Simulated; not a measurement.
**InSb: how the settings move a relaxation**

Question: which choices in the input matter for InSb?

Program: an electronic-structure code. Level of theory: reference: DFT, PBEsol, PAW with the program's default frozen-core files, scalar-relativistic; relaxation of cell and atoms. These are calculated values, not measurements.

## (1) Starting point

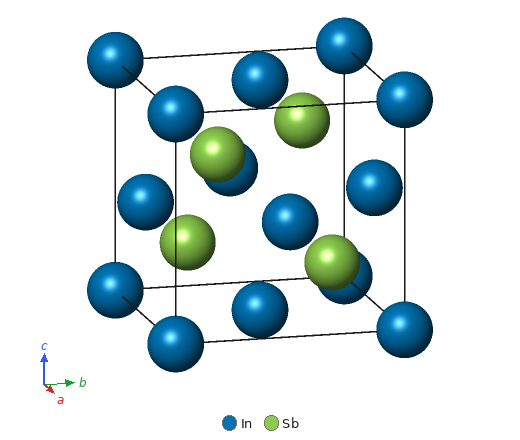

Start, viewed slightly off an axis; indium blue, antimony green. Atoms on the faces are drawn again on the opposite ones. The cell drawn here is the conventional one.

Coordinates:

```
CELL_PARAMETERS angstrom
0.00000 3.23910 3.23910
3.23910 0.00000 3.23910
3.23910 3.23910 0.00000
ATOMIC_POSITIONS crystal
In 0.00000 0.00000 0.00000
Sb 0.75000 0.75000 0.75000
```

## (2) Baseline

The input, input.yaml:

```yaml
crystal:
  lattice:
    - [0.0, 3.2391, 3.2391]
    - [3.2391, 0.0, 3.2391]
    - [3.2391, 3.2391, 0.0]
  atoms:
    - { symbol: In, position: [0.0, 0.0, 0.0] }
    - { symbol: Sb, position: [0.75, 0.75, 0.75] }
kpoints:
  mp_grid: { grid: [10, 10, 10] }
scf:
  occupations: { method: fermi_dirac, width: 0.1 }
hamiltonian:
  xc: pbesol
  pseudopotentials: { kind: paw }
relax:
  f_tol: 0.002
  max_steps: 80
  cell: {}
output:
  forces: true
  stress: true
  write_density: true
  write_potential: true
  elf: true
  volumetric_format: npy
```

Started as:

```sh
> dft run input.yaml --threads 1 --pin off --max-ram 3072MiB --backend cpu --events-out ev --progress --plain --runs-dir out
```

From the output:

```text
[...]
Basis set: ecut = 420 eV, 1363 PW (Γ), exchange–correlation on 64×64×64 points (8 copies of the dense FFT grid, shifted against one another)
[...]
k-points: 47 of 1000 (time reversal used)
[...]
SCF iter   1: F=—  HF=-11933.651975 eV  |F-HF|=—  |Δ(HF+E_count)|=         —  Δρ=3.44e-3  dr2=1.28e-2  ethr=1.77e-3  ⟨swp⟩=6.0  Hψ=4377  notcnv=0
preconditioner: auto → none  [insulator: Δε(μ)=0.448 eV  Ē_g=13.945 eV  σ=0.100 eV  W_gap=0.79  n_scr=14 (ndim 8)  ℏωp=19.1 eV  f_vac=0.112  D(μ)=0.04/eV (n_scr^D=0)  ε∞_Penn≈2.9]
SCF iter   2: F=—  HF=-11933.645961 eV  |F-HF|=—  |Δ(HF+E_count)|=   6.01e-3  Δρ=1.34e-3  dr2=9.22e-4  ethr=4.58e-5  ⟨swp⟩=2.2  Hψ=1523  notcnv=0
[...]
relax step   1: F+E_penalty+E_count = -11933.64617427 eV  Δ(F+E_penalty+E_count) = +0.000e0 eV  max|allowed force component| = 1.665e-16 eV/Å  Δτ_max = 0.0000 Å  P = +0.851 GPa  Ω = 67.968 Å³  (6 SCF iters, dr2 threshold 1.00e-7 eV, accepted)
[...]
relax step   2: F+E_penalty+E_count = -11933.64808759 eV  Δ(F+E_penalty+E_count) = -1.913e-3 eV  max|allowed force component| = 3.469e-17 eV/Å  Δτ_max = 0.0000 Å  P = -0.455 GPa  Ω = 70.040 Å³  energy of the carried Pulay correction = -3.980e-4 eV  (5 SCF iter
[...]
relax step   3: F+E_penalty+E_count = -11933.64932295 eV  Δ(F+E_penalty+E_count) = -1.235e-3 eV  max|allowed force component| = 3.932e-17 eV/Å  Δτ_max = 0.0000 Å  P = -0.017 GPa  Ω = 69.304 Å³  energy of the carried Pulay correction = -2.580e-4 eV  (4 SCF iter
[...]
SCF iter   4: F=—  HF=-11933.649571 eV  |F-HF|=—  |Δ(HF+E_count)|=  1.46e-11  Δρ=5.54e-7  dr2=9.92e-11  ethr=1.86e-11  ⟨swp⟩=2.0  Hψ=1270  notcnv=0
SCF iter   5: F=-11933.649571 eV  HF=-11933.649571 eV  |F-HF|=5.46e-12  |Δ(HF+E_count)|=  1.71e-10  Δρ=1.20e-7  dr2=8.23e-12  ethr=1.00e-12  ⟨swp⟩=6.4  Hψ=4010  notcnv=0
[...]
relax step   4: F+E_penalty+E_count = -11933.64957086 eV  Δ(F+E_penalty+E_count) = -2.479e-4 eV  max|allowed force component| = 3.123e-17 eV/Å  Δτ_max = 0.0000 Å  P = -0.020 GPa  Ω = 69.304 Å³  stress off target by 1.95e-2 GPa  SCF on the basis re-selected at 
[...]
SCF converged after 5 iterations
Free energy (F): -11933.649571 eV
[...]
E sigma→0 (E₀):  -11933.648578 eV
[...]
Fermi energy:    7.173678 eV
[...]
  P = ⅓ Tr σ = -0.0195 GPa (-0.195 kbar)
[...]
--- Relaxed structure (3 steps of the walk, 3 accepted, 1 SCFs on fresh bases) ---
[...]
```

It took 25 s on 1 thread of Intel Xeon Platinum 8488C (Sapphire Rapids), shared host; peak memory 0.46 GiB.

## (3) Changing settings: chi_scale 0.1, accuracy high, xc_grid 2

input.yaml, as its differences from that of step 2:

```diff
@@ -12,2 +12,3 @@
   occupations: { method: fermi_dirac, width: 0.1 }
+  initial_density: { chi_scale: 0.1 }
 hamiltonian:
@@ -22,5 +23,4 @@
   stress: true
-  write_density: true
-  write_potential: true
-  elf: true
-  volumetric_format: npy
+accuracy: high
+basis:
+  xc_grid: 2
```

Started as:

```sh
> dft run input.yaml --threads 1 --pin off --max-ram 3072MiB --backend cpu --events-out ev --progress --plain --runs-dir out
```

What it wrote, shortened:

```text
[...]
Pseudopotentials: kind: paw
Pseudopotential: In, paw, valence charge 13, recommended cutoff 420 eV (normal), In.paw
Pseudopotential: Sb, paw, valence charge 15, recommended cutoff 420 eV (normal), Sb.paw
Functional definition: PBEsol
[...]
Crystal: 2 atoms, lattice volume = 67.968 Å³
Basis set: ecut = 420 eV, 1363 PW (Γ), exchange–correlation on 72×72×72 points (8 copies of the dense FFT grid, shifted against one another)
Bands: 18, of which v1, the nominal top of the filled ones, is band 14 counted from 1 (13 counted from 0)
Symmetry: 24 space group operations
Space group: F-43m (ITA 216), of the structure as read, at distance tolerance 4.1e-5 Å
k-points: 47 of 1000 (time reversal used)
[...]
SCF iter   1: F=—  HF=-11933.711993 eV  |F-HF|=—  |Δ(HF+E_count)|=         —  Δρ=2.20e-2  dr2=2.89e-1  ethr=3.10e-3  ⟨swp⟩=5.9  Hψ=4468  notcnv=0
[...]
relax step   1: F+E_penalty+E_count = -11933.64617429 eV  Δ(F+E_penalty+E_count) = +0.000e0 eV  max|allowed force component| = 1.758e-16 eV/Å  Δτ_max = 0.0000 Å  P = +0.851 GPa  Ω = 67.968 Å³  (7 SCF iters, dr2 threshold 1.00e-7 eV, accepted)
[...]
relax step   3: F+E_penalty+E_count = -11933.64932290 eV  Δ(F+E_penalty+E_count) = -1.237e-3 eV  max|allowed force component| = 4.395e-17 eV/Å  Δτ_max = 0.0000 Å  P = -0.017 GPa  Ω = 69.304 Å³  energy of the carried Pulay correction = -2.580e-4 eV  (4 SCF iters, dr2 threshold 2.00e-7 eV, accepted)
[...]
relax step   4: F+E_penalty+E_count = -11933.64957081 eV  Δ(F+E_penalty+E_count) = -2.479e-4 eV  max|allowed force component| = 3.123e-17 eV/Å  Δτ_max = 0.0000 Å  P = -0.020 GPa  Ω = 69.304 Å³  stress off target by 1.96e-2 GPa  SCF on the basis re-selected at this cell (its energy is not [...]
SCF converged after 5 iterations
Free energy (F): -11933.649571 eV
[...]
E sigma→0 (E₀):  -11933.648578 eV
Entropy (-TS):   -0.001987 eV (-0.993 meV/atom)
Fermi energy:    7.173649 eV
[...]
--- Forces (eV/Å), atoms counted from 1 ---
  atom   1  In     0.00000000    -0.00000000     0.00000000
  atom   2  Sb     0.00000000     0.00000000    -0.00000000
[...]
--- Stress (GPa, compression-positive) ---
       -0.019611       0.000000      -0.000000
        0.000000      -0.019611       0.000000
       -0.000000       0.000000      -0.019611
  P = ⅓ Tr σ = -0.0196 GPa (-0.196 kbar)
--- Relaxed structure (3 steps of the walk, 3 accepted, 1 SCFs on fresh bases) ---
  F+E_penalty+E_count = -11933.64957081 eV   max|allowed force component| = 3.123e-17 eV/Å   (the final SCF, on the basis selected at the relaxed cell)
  cell:  # Å, volume = 69.3042 Å³
    - [-4.3692815182079676e-33, 3.2601916794206285, 3.2601916794206285]
    - [3.2601916794206285, 1.034997444181917e-32, 3.2601916794206285]
    - [3.2601916794206285, 3.2601916794206285, 9.738529797871698e-33]
  atoms:
    - { symbol: In, position: [1.9391852306115477e-33, -2.0668513228474375e-33, -1.5799549892685962e-33] }
    - { symbol: Sb, position: [0.7499999999999999, 0.7499999999999999, 0.7499999999999999] }
```

It took 22 s on 1 thread of Intel Xeon Platinum 8488C (Sapphire Rapids), shared host; peak memory 0.44 GiB.

Changing the start, accuracy level and numerical grids leaves the energy as it was (0.0 meV/atom).

## (4) All runs together

| run | ending | energy change | pressure (GPa) | gap (eV) | force (eV/Å) | cycles | time |
| --- | --- | --- | --- | --- | --- | --- | --- |
| reference | converged | 0 | 0.0 | 0.00 | 0.00 | 20 | 25 s |
| 1: chi_scale 0.1, accuracy high, xc_grid 2 | converged | 0.0 meV/atom | 0.0 | 0.00 | 0.00 | 21 | 22 s |

Times don't compare one to one where runs were asked for different outputs or read a saved state (see the inputs); cycles may leave out searches for a lower state.

**Reading.** Changing the start, accuracy level and numerical grids leaves the energy as it was (0.0 meV/atom). Semilocal functionals close small gaps, so the missing gap need not be the real solid's.
